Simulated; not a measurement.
**CH₃BSe: trial inputs and their diagnosis**

Aim: try 3 inputs for CH₃BSe as typed, read how each ends, and find what has to change.

Method: the settings change from run to run; program: unnamed code, Gaussian basis.

## (1) The molecule

An earlier PBE0-D4 in a triple-zeta def2 set relaxation fixed the geometry.

SMILES `B1C[Se]1`, 6 atoms, charge 0, spin multiplicity 1.

Atoms are counted from 1 here; the program's logs count them from 0.

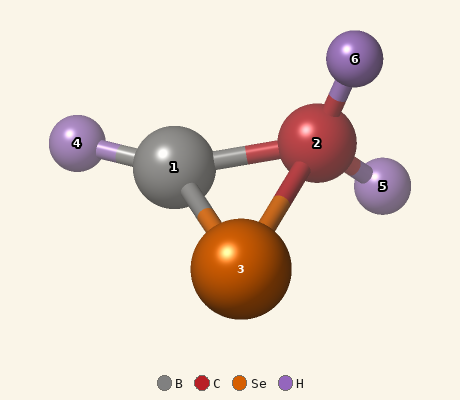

The structure; boron grey, carbon red, selenium orange, hydrogen purple; atoms are numbered from 1 in the order of the file.

## (2) Input 1

Contents of in.yaml:

```yaml
crystal:
  periodic: [false, false, false]
  atoms:
    - {symbol: B, position_ang: [-0.647054, -0.620556, -0.303266]}
    - {symbol: C, position_ang: [0.136159, 0.659811, 0.169688]}
    - {symbol: Se, position_ang: [1.222958, -1.376440, 0.407844]}
    - {symbol: H, position_ang: [-1.642277, -1.028330, -1.080596]}
    - {symbol: H, position_ang: [0.933105, 1.126714, -0.818449]}
    - {symbol: H, position_ang: [-0.377718, 1.202814, 1.114444]}
basis:
  gaussian: {orbitals: "6-31G*", point_charges: [{charge: 2.00, position_ang: [4.199, -0.539, 0.166]}]}
magnetization: {spin_polarized: true, initial_magnetization: 0}
hamiltonian: {xc: {name: HF}}
correlation: {method: mp2, frozen_orbitals: {B: 9}}
output: {forces: true}
```

Command:

```console
$ dft run in.yaml --threads 2 --pin off --events-out ev --progress --plain --max-ram 4352MiB
```

What it wrote:

```text
Functional definition: HF
  name "HF"
  cite "Fock, Z. Phys. 61, 126 (1930) doi:10.1007/BF01340294"
  parent pbe
  exchange = exact_x
  correlation = 0
Error: "frozen_orbitals" has no count for C
```

Run time: 0.05 s. Hardware: 2 threads of AMD EPYC 7B13, shared host.

What is wrong: Refused before any calculation. Frozen orbitals are typed for one element alone, and the program wants a count for each. Its coordinates are also moved off the relaxed structure. Cure: leave frozen_orbitals out, or give every element a count that its core really has, and remove the point charge.

## (3) Input 2

Contents of in.yaml:

```yaml
crystal:
  periodic: [false, false, false]
  atoms:
    - {symbol: B, position_ang: [-1.217781, -1.391069, -0.696592]}
    - {symbol: C, position_ang: [0.570561, 1.269377, 0.294006]}
    - {symbol: Se, position_ang: [2.217270, -2.767687, 1.158792]}
    - {symbol: H, position_ang: [-3.369282, -2.261643, -1.871370]}
    - {symbol: H, position_ang: [1.899810, 2.517943, -1.249600]}
    - {symbol: H, position_ang: [-0.007956, 2.492282, 2.263345]}
basis:
  gaussian: {orbitals: 6-31G}
total_charge: -1
magnetization: {spin_polarized: true, initial_magnetization: 1}
hamiltonian: {xc: {name: r2SCAN0}, dispersion: d4}
```

Launched as before.

What it wrote, shortened:

```text
Functional definition: r2SCAN0
  name "r2SCAN0"
  cite "Bursch, Neugebauer, Ehlert & Grimme, J. Chem. Phys. 156, 134105 (2022) doi:10.1063/5.0086040"
  cite "Furness, Kaplan, Ning, Perdew & Sun, J. Phys. Chem. Lett. 11, 8208 (2020) doi:10.1021/acs.jpclett.0c02405"
  cite "Furness, Kaplan, Ning, Perdew & Sun, J. Phys. Chem. Lett. 11, 9248 (2020) doi:10.1021/acs.jpclett.0c03077"
  parent r2scan
[...]
599 factors; integrals over basis functions are off by at most 7.6e-4 eV
[...]
mean field -67081.53787291 eV, -2465.2010473300 hartree, gradient 2.4e-6 eV, S^2 3.396631; 20 other end points of the search recorded, 0 dependent functions left out
reference -67081.53788338 eV, -2465.2010477149 hartree; 25, 24 occupied and 28, 29 virtual orbitals, 599 factors
Total energy: -67081.57357394 eV, -2465.2023593186 hartree
```

It took 51 s on 2 threads of AMD EPYC 7B13, shared host.

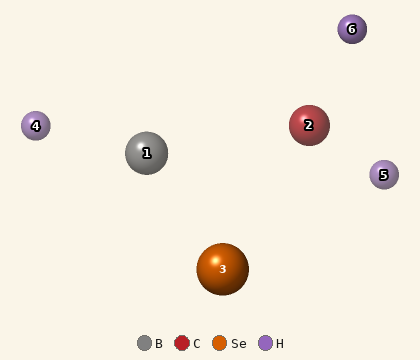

The geometry of this input.

What is wrong: The run converged, but a converged run isn't a right one. The geometry is stretched to more than twice its size. The shortest distance is 2.39 Å (C2–H6), against 1.09 Å in the relaxed molecule. It also asks for charge -1 and multiplicity 2, another species or state than the molecule above. Its energy is no property of the relaxed molecule. Fix: use the relaxed coordinates, and set charge and spin to those of the species named.

## (4) Input 3

Contents of in.yaml:

```yaml
crystal:
  periodic: [false, false, false]
  atoms:
    - {symbol: B, position_ang: [-0.553537, -0.632304, -0.316633]}
    - {symbol: C, position_ang: [0.259346, 0.576989, 0.133639]}
    - {symbol: Se, position_ang: [1.007850, -1.258039, 0.526724]}
    - {symbol: H, position_ang: [-1.531492, -1.028020, -0.850623]}
    - {symbol: H, position_ang: [0.863550, 1.144519, -0.568000]}
    - {symbol: H, position_ang: [-0.003616, 1.132855, 1.028793]}
basis:
  gaussian: {orbitals: aug-cc-pVTZ}
hamiltonian: {xc: {name: PBE0}, dispersion: d4}
output: {forces: true}
```

The command is unchanged.

What it wrote, shortened:

```text
Functional definition: PBE0
  name "PBE0"
  cite "Adamo & Barone, J. Chem. Phys. 110, 6158 (1999) doi:10.1063/1.478522"
  cite "Perdew, Burke & Ernzerhof, Phys. Rev. Lett. 77, 3865 (1996) doi:10.1103/PhysRevLett.77.3865"
  parent pbe
[...]
1098 factors; their error is unknown
[...]
mean field -67103.11619375 eV, -2465.9940359945 hartree, gradient 1.6e-5 eV, S^2 0.000000; 0 other end points of the search recorded, 0 dependent functions left out
[...]
reference -67103.11623232 eV, -2465.9940374120 hartree; 24, 24 occupied and 196, 196 virtual orbitals, 1098 factors
Total energy: -67103.20252763 eV, -2465.9972087063 hartree
Atom 0 at    -0.553537    -0.632304    -0.316633 Å, force    -0.040215     0.005848    -0.021862 eV/Å
Atom 1 at     0.259346     0.576989     0.133639 Å, force    -0.000822     0.042731    -0.000305 eV/Å
Atom 2 at     1.007850    -1.258039     0.526724 Å, force     0.028617    -0.023245     0.015391 eV/Å
Atom 3 at    -1.531492    -1.028020    -0.850623 Å, force     0.017956     0.004734     0.009807 eV/Å
Atom 4 at     0.863550     1.144519    -0.568000 Å, force    -0.012711    -0.015225     0.016718 eV/Å
Atom 5 at    -0.003616     1.132855     1.028793 Å, force     0.007174    -0.014843    -0.019749 eV/Å
Dipole moment:    -0.076029     0.208697    -0.039764 e Å
```

Wall time 5 s (2 threads of AMD EPYC 7B13, shared host); peak memory 0.56 GiB.

The program accepted this input and the run converged.

## (5) Summary

| input | level | ended | cause | time |
| --- | --- | --- | --- | --- |
| 1 | MP2/6-31G* | refused | frozen orbitals are typed for one element alone, and the program wants a count for each | 0.05 s |
| 2 | r2SCAN0/6-31G | converged | the geometry is stretched to more than twice its size | 51 s |
| 3 | PBE0/aug-cc-pVTZ | converged |  | 5 s |

1 refused, 2 converged. A refusal costs next to no computing time. The dangerous case is the input that converges on a wrong geometry, charge, spin, basis or grid: often only a look at the input shows it.
